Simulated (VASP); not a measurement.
# Density of states of SrO

SrO, cubic, space group Fm3̄m (No. 225), a = 5.078 Å. Computed with LDA in VASP (13 × 13 × 13 k-points). Projections count the spheres around the atoms, so they don't add up to the total; percentages are shares of the projected part. Zero is the top of the valence band.

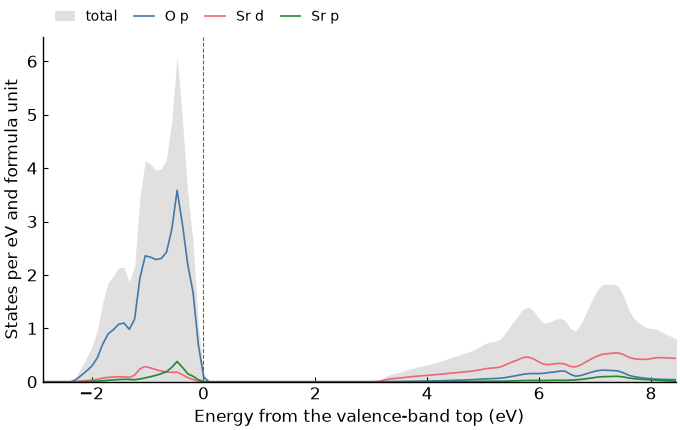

## Questions

1. Where in the plot is the highest peak of filled states, and what makes it?
2. Read off the gap.
3. Which shell makes up most of the top of the valence band?

## Answers

1. Near −0.5 eV; mostly O p (88 %).
2. About 3.1 eV.
3. Mainly O p (87 %), counted over the uppermost 1 eV.

LDA as a rule gives too small a gap. The cell's volume is 3 % below the measured one.

The run (VASP, SCF and DOS, LDA, SrO, 2 atoms, k-mesh 13×13×13, cutoff 520 eV) took 23 s on 2 MPI ranks of AMD EPYC 7R43 (Zen 3), shared host.
